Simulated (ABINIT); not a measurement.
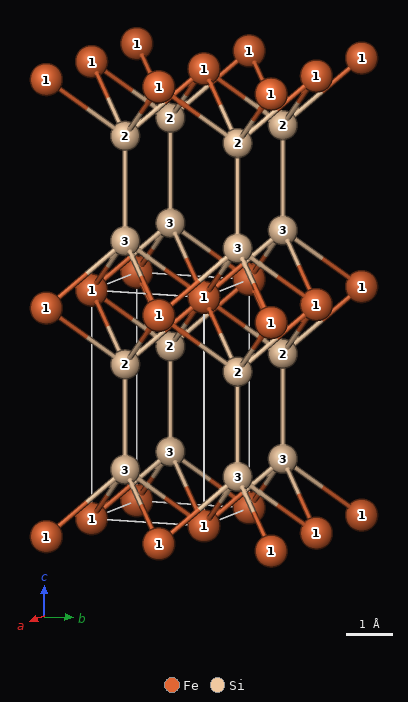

Fig. 1: The structure (ball-and-stick view of the cell of the calculation, repeated 2 × 2 × 2, seen slightly off an axis; atoms are numbered from 1 in the order of the input). An atom can appear more than once, as a periodic image.

## Hubbard response calculation, with input and output: FeSi₂ (part 1 of 3)

- system: FeSi₂ (P4/mmm, 3 atoms in the cell)
- method: Kohn-Sham DFT of a periodic cell, LDA, DFT+U, JTH PAW LDA v2.0, spin-polarised (ABINIT 10.8.3)

The structure derives from an entry of the Crystallography Open Database.

### The input
```
# Datasets
ndtset 3

# Pseudopotentials
pp_dirpath "./"
pseudos "Fe.LDA_PW-JTH.xml, Si.LDA_PW-JTH.xml"

# Structure
acell 2.684 2.684 5.128 Angstrom
rprim
     1.0000000000     0.0000000000     0.0000000000
     0.0000000000     1.0000000000     0.0000000000
     0.0000000000     0.0000000000     1.0000000000
ntypat 2
znucl 26 14
natom 3
typat 1 2 2
xred
            0.0            0.0            0.0
            1/2            1/2   0.7300000000
            1/2            1/2   0.2700000000

# Plane-wave basis
ecut 22.0
pawecutdg 44.0

# k points
kptopt 2
ngkpt 5 5 2
nshiftk 1
shiftk 0.0 0.0 0.0

# Exchange and correlation
ixc 7

# Bands and occupations
nband 17
occopt 3
tsmear 0.05 eV

# Spin
nsppol 2
spinat
     0.0000000000     0.0000000000     3.0000000000
     0.0000000000     0.0000000000     0.0000000000
     0.0000000000     0.0000000000     0.0000000000
nsym 1

# DFT+U
usepawu 1
lpawu 2 -1
upawu 2.0 0.0 eV
jpawu 0.0 0.0 eV
dmatpuopt 1

# SCF cycle
nstep 120
tolvrs 1.0e-9

# Output
prteig 0
prtebands 0
prtden 0
prtwf 0

# Linear response
irdwfk 1
macro_uj 1
pawujat 1
pawujv1 -0.1 eV
pawujv2 0.05 eV
pawujv3 0.1 eV
```

### File gs.abi
```
# Pseudopotentials
pp_dirpath "./"
pseudos "Fe.LDA_PW-JTH.xml, Si.LDA_PW-JTH.xml"

# Structure
acell 2.684 2.684 5.128 Angstrom
rprim
     1.0000000000     0.0000000000     0.0000000000
     0.0000000000     1.0000000000     0.0000000000
     0.0000000000     0.0000000000     1.0000000000
ntypat 2
znucl 26 14
natom 3
typat 1 2 2
xred
            0.0            0.0            0.0
            1/2            1/2   0.7300000000
            1/2            1/2   0.2700000000

# Plane-wave basis
ecut 22.0
pawecutdg 44.0

# k points
kptopt 2
ngkpt 5 5 2
nshiftk 1
shiftk 0.0 0.0 0.0

# Exchange and correlation
ixc 7

# Bands and occupations
nband 17
occopt 3
tsmear 0.05 eV

# Spin
nsppol 2
spinat
     0.0000000000     0.0000000000     3.0000000000
     0.0000000000     0.0000000000     0.0000000000
     0.0000000000     0.0000000000     0.0000000000
nsym 1

# DFT+U
usepawu 1
lpawu 2 -1
upawu 2.0 0.0 eV
jpawu 0.0 0.0 eV
dmatpuopt 1

# SCF cycle
nstep 120
tolvrs 1.0e-9

# Output
prteig 0
prtebands 0
prtden 0
```

Hardware: 1 thread of Intel Xeon (Granite Rapids), 32 GiB of memory available, shared host.

Run as:
```bash
abinit gs.abi > log 2>&1
ln -s gso_WFK runi_DS1_WFK
ln -s gso_WFK runi_DS2_WFK
ln -s gso_WFK runi_DS3_WFK
abinit run.abi > log 2>&1
lruj runo_DS1_LRUJ.nc runo_DS2_LRUJ.nc runo_DS3_LRUJ.nc > lruj.log 2>&1
```

### Log
```
.Version 10.8.3 of ABINIT
 DATASET    1 : space group P1 (#  1); Bravais aP (primitive triclinic)
================================================================================
 Values of the parameters that define the memory need for DATASET  1.
     intxc =       0    ionmov =       0      iscf =      17    lmnmax =      18
     lnmax =       6     mgfft =      45  mpssoang =       3    mqgrid =    3001
     natom =       3  nloc_mem =       2    nspden =       2   nspinor =       1
    nsppol =       2      nsym =       1    n1xccc =       1    ntypat =       2
    occopt =       3   xclevel =       1
       mpw =        1241          nfft =       25920          nkpt =          26
 PAW method is used; the additional fine FFT grid is defined by:
   mgfftf=        60    nfftf =     61440
================================================================================
================================================================================

 DATASET    2 : space group P1 (#  1); Bravais aP (primitive triclinic)
================================================================================
 Values of the parameters that define the memory need for DATASET  2.
     intxc =       0    ionmov =       0      iscf =      17    lmnmax =      18
     lnmax =       6     mgfft =      45  mpssoang =       3    mqgrid =    3001
     natom =       3  nloc_mem =       2    nspden =       2   nspinor =       1
    nsppol =       2      nsym =       1    n1xccc =       1    ntypat =       2
    occopt =       3   xclevel =       1
       mpw =        1241          nfft =       25920          nkpt =          26
 PAW method is used; the additional fine FFT grid is defined by:
   mgfftf=        60    nfftf =     61440
================================================================================
================================================================================

 DATASET    3 : space group P1 (#  1); Bravais aP (primitive triclinic)
================================================================================
 Values of the parameters that define the memory need for DATASET  3.
     intxc =       0    ionmov =       0      iscf =      17    lmnmax =      18
     lnmax =       6     mgfft =      45  mpssoang =       3    mqgrid =    3001
     natom =       3  nloc_mem =       2    nspden =       2   nspinor =       1
    nsppol =       2      nsym =       1    n1xccc =       1    ntypat =       2
    occopt =       3   xclevel =       1
       mpw =        1241          nfft =       25920          nkpt =          26
 PAW method is used; the additional fine FFT grid is defined by:
   mgfftf=        60    nfftf =     61440
================================================================================
================================================================================

--------------------------------------------------------------------------------
------------- Echo of variables that govern the present computation ------------
--------------------------------------------------------------------------------
 -outvars: echo values of preprocessed input variables --------
            acell      5.0720249219E+00  5.0720249219E+00  9.6905155737E+00 Bohr
              amu      5.58470000E+01  2.80855000E+01
         atvshift1      -0.00367   -0.00367   -0.00367   -0.00367   -0.00367
                        -0.00367   -0.00367   -0.00367   -0.00367   -0.00367
                         0.00000    0.00000    0.00000    0.00000    0.00000
                         0.00000    0.00000    0.00000    0.00000    0.00000
                         0.00000    0.00000    0.00000    0.00000    0.00000
                         0.00000    0.00000    0.00000    0.00000    0.00000
         atvshift2       0.00184    0.00184    0.00184    0.00184    0.00184
                         0.00184    0.00184    0.00184    0.00184    0.00184
                         0.00000    0.00000    0.00000    0.00000    0.00000
                         0.00000    0.00000    0.00000    0.00000    0.00000
                         0.00000    0.00000    0.00000    0.00000    0.00000
                         0.00000    0.00000    0.00000    0.00000    0.00000
         atvshift3       0.00367    0.00367    0.00367    0.00367    0.00367
                         0.00367    0.00367    0.00367    0.00367    0.00367
                         0.00000    0.00000    0.00000    0.00000    0.00000
                         0.00000    0.00000    0.00000    0.00000    0.00000
                         0.00000    0.00000    0.00000    0.00000    0.00000
                         0.00000    0.00000    0.00000    0.00000    0.00000
           diemix      4.50000000E-01
        dmatpuopt           1
             ecut      2.20000000E+01 Hartree
           irdwfk           1
              ixc           7
           jdtset        1    2    3
           kptopt           2
         kptrlatt        5    0    0      0    5    0      0    0    2
          kptrlen      1.93810311E+01
            lpawu           2      -1
         macro_uj        1
            natom           3
            nband          17
        natvshift        5
           ndtset           3
            ngfft          24      24      45
          ngfftdg          32      32      60
             nkpt          26
           nspden           2
           nsppol           2
            nstep         120
             nsym           1
           ntypat           2
           occopt           3
        pawecutdg      4.40000000E+01 Hartree
           pawujv1    -3.6749322176E-03 Hartree
           pawujv2     1.8374661088E-03 Hartree
           pawujv3     3.6749322176E-03 Hartree
           prtden           0
        prtebands           0
           prteig           0
            prtwf           0
          spgroup           1
           spinat      0.0000000000E+00  0.0000000000E+00  3.0000000000E+00
                       0.0000000000E+00  0.0000000000E+00  0.0000000000E+00
                       0.0000000000E+00  0.0000000000E+00  0.0000000000E+00
           tolvrs      1.00000000E-09
           tsmear      1.83746611E-03 Hartree
            typat      1  2  2
            upawu      7.34986444E-02  0.00000000E+00 Hartree
          usepawu           1
           useylm           1
           xangst      0.0000000000E+00  0.0000000000E+00  0.0000000000E+00
                       1.3420000000E+00  1.3420000000E+00  3.7434400000E+00
                       1.3420000000E+00  1.3420000000E+00  1.3845600000E+00
            xcart      0.0000000000E+00  0.0000000000E+00  0.0000000000E+00
                       2.5360124610E+00  2.5360124610E+00  7.0740763688E+00
                       2.5360124610E+00  2.5360124610E+00  2.6164392049E+00
             xred      0.0000000000E+00  0.0000000000E+00  0.0000000000E+00
                       5.0000000000E-01  5.0000000000E-01  7.3000000000E-01
                       5.0000000000E-01  5.0000000000E-01  2.7000000000E-01
            znucl       26.00000   14.00000

================================================================================

 chkinp: Checking input parameters for consistency, jdtset=   1.

 chkinp: Checking input parameters for consistency, jdtset=   2.

 chkinp: Checking input parameters for consistency, jdtset=   3.

================================================================================
== DATASET  1 ==================================================================

--- !DatasetInfo
iteration_state: {dtset: 1, }
dimensions: {natom: 3, nkpt: 26, mband: 17, nsppol: 2, nspinor: 1, nspden: 2, mpw: 1241, }
cutoff_energies: {ecut:  22.0, pawecutdg:  44.0, }
electrons: {nelect:   2.40000000E+01, charge:   0.00000000E+00, occopt:   3.00000000E+00, tsmear:   1.83746611E-03, }
meta: {optdriver: 0, ionmov: 0, optcell: 0, iscf: 17, paral_kgb: 0, }
...

 Exchange-correlation functional for the present dataset will be:
  LDA: Perdew-Wang 92 LSD fit to Ceperley-Alder data - ixc=7
  J.P.Perdew and Y.Wang, PRB 45, 13244 (1992)

 Real(R)+Recip(G) space primitive vectors, cartesian coordinates (Bohr,Bohr^-1):
 R(1)=  5.0720249  0.0000000  0.0000000  G(1)=  0.1971599  0.0000000  0.0000000
 R(2)=  0.0000000  5.0720249  0.0000000  G(2)=  0.0000000  0.1971599  0.0000000
 R(3)=  0.0000000  0.0000000  9.6905156  G(3)=  0.0000000  0.0000000  0.1031937
 Unit cell volume ucvol=  2.4929275E+02 bohr^3
 Angles (23,13,12)=  9.00000000E+01  9.00000000E+01  9.00000000E+01 degrees

 Coarse grid specifications (used for wave-functions):

 getcut: wavevector=  0.0000  0.0000  0.0000  ngfft=  24  24  45
         ecut(hartree)=     22.000   => boxcut(ratio)=   2.15045

 Fine grid specifications (used for densities):

 getcut: wavevector=  0.0000  0.0000  0.0000  ngfft=  32  32  60
         ecut(hartree)=     44.000   => boxcut(ratio)=   2.07354

--- Pseudopotential description ------------------------------------------------
- pspini: atom type   1  psp file is ./Fe.LDA_PW-JTH.xml
 Pseudopotential format is: paw10
 basis_size (lnmax)=  6 (lmn_size= 18), orbitals=   0   0   1   1   2   2
 Spheres core radius: rc_sph= 2.11531574
 Shapefunction is SIN type: shapef(r)=[sin(pi*r/rshp)/(pi*r/rshp)]**2
 Radius for shape functions =  1.80687083
 Compensation charge density is not taken into account in XC energy/potential

- pspini: atom type   2  psp file is ./Si.LDA_PW-JTH.xml
 Pseudopotential format is: paw10
 basis_size (lnmax)=  4 (lmn_size=  8), orbitals=   0   0   1   1
 Spheres core radius: rc_sph= 1.90944987
 Shapefunction is BESSEL type: shapef(r,l)=aa(1,l)*jl(q(1,l)*r)+aa(2,l)*jl(q(2,l)*r)
 Radius for shape functions =  1.60149249
 Compensation charge density is not taken into account in XC energy/potential

   9.18483174E+02                                ecore*ucvol(ha*bohr**3)
--------------------------------------------------------------------------------

-inwffil : will read wavefunctions from disk file runi_DS1_WFK

 ******************************************
 DFT+U Method used: FLL
 ******************************************

================================================================================

--- !BeginCycle
iteration_state: {dtset: 1, }
solver: {iscf: 17, nstep: 120, nline: 4, wfoptalg: 10, }
tolerances: {tolvrs: 1.00E-09, }
...

     iter   Etot(hartree)      deltaE(h)  residm     nres2   difmagsph maxmagsph
 ETOT  1  -132.58902325854    -1.326E+02 8.147E-06 4.723E-02 2.009E-01 2.009E-01
 ETOT  2  -132.58917366038    -1.504E-04 2.342E-05 1.593E-01 1.228E-02 1.886E-01
 ETOT  3  -132.58896142168     2.122E-04 5.431E-05 5.026E-05 6.301E-03 1.949E-01
 ETOT  4  -132.58896923991    -7.818E-06 2.548E-05 1.158E-04 2.672E-04 1.952E-01
 ETOT  5  -132.58896896243     2.775E-07 9.790E-06 2.919E-05 8.988E-05 1.951E-01
 ETOT  6  -132.58896889260     6.983E-08 1.417E-05 1.152E-05 3.010E-05 1.951E-01
 ETOT  7  -132.58896886955     2.305E-08 6.339E-06 1.181E-06 5.515E-05 1.950E-01
 ETOT  8  -132.58896886834     1.216E-09 1.059E-05 2.835E-07 1.788E-05 1.951E-01
 ETOT  9  -132.58896886839    -4.999E-11 4.985E-06 2.141E-08 3.795E-06 1.951E-01
 ETOT 10  -132.58896886875    -3.616E-10 8.818E-06 1.345E-08 7.236E-06 1.951E-01
 ETOT 11  -132.58896886887    -1.195E-10 4.138E-06 9.863E-09 2.900E-06 1.951E-01
 ETOT 12  -132.58896886888    -1.225E-11 7.528E-06 3.866E-10 2.989E-06 1.951E-01

 At SCF step   12       nres2   =  3.87E-10 < tolvrs=  1.00E-09 =>converged.

 Cartesian components of stress tensor (hartree/bohr^3)
  sigma(1 1)=  2.38251497E-04  sigma(3 2)=  4.35809925E-11
  sigma(2 2)=  2.38251560E-04  sigma(3 1)=  3.14145019E-11
  sigma(3 3)=  2.21835306E-04  sigma(2 1)= -2.58131540E-10

--- !ResultsGS
iteration_state: {dtset: 1, }
comment   : Summary of ground state results
lattice_vectors:
- [  5.0720249,   0.0000000,   0.0000000, ]
- [  0.0000000,   5.0720249,   0.0000000, ]
- [  0.0000000,   0.0000000,   9.6905156, ]
lattice_lengths: [   5.07202,    5.07202,    9.69052, ]
lattice_angles: [ 90.000,  90.000,  90.000, ] # degrees, (23, 13, 12)
lattice_volume:   2.4929275E+02
convergence: {deltae: -1.225E-11, res2:  3.866E-10, residm:  7.528E-06, diffor: null, }
etotal    :  -1.32588969E+02
entropy   :   0.00000000E+00
fermie    :   3.80349731E-01
cartesian_stress_tensor: # hartree/bohr^3
- [  2.38251497E-04,  -2.58131540E-10,   3.14145019E-11, ]
- [ -2.58131540E-10,   2.38251560E-04,   4.35809925E-11, ]
- [  3.14145019E-11,   4.35809925E-11,   2.21835306E-04, ]
pressure_GPa:  -6.8486E+00
xred      :
- [  0.0000E+00,   0.0000E+00,   0.0000E+00, Fe]
- [  5.0000E-01,   5.0000E-01,   7.3000E-01, Si]
- [  5.0000E-01,   5.0000E-01,   2.7000E-01, Si]
cartesian_forces: # hartree/bohr
- [ -5.67023331E-10,  -1.13745315E-08,   6.08547973E-09, ]
- [  1.25575494E-09,   5.98998542E-09,  -3.49918994E-04, ]
- [ -6.88731610E-10,   5.38454604E-09,   3.49912908E-04, ]
force_length_stats: {min:   1.29125731E-08, max:   3.49918994E-04, mean:   2.33281605E-04, }
...

 Integrated electronic and magnetization densities in atomic spheres:
 ------------------------------------------------------------------------------------------------------------
 Radius=ratsph(iatom), smearing ratsm=  0.0000. Diff(up-dn)=approximate z local magnetic moment.
    Atom    Radius    up_density   dn_density  Total(up+dn)  Diff(up-dn)
    1 Fe   2.11532     7.496487     7.301416     14.797904     0.195071
    2 Si   1.90945     0.779211     0.785140      1.564350    -0.005929
    3 Si   1.90945     0.779211     0.785140      1.564350    -0.005929
```
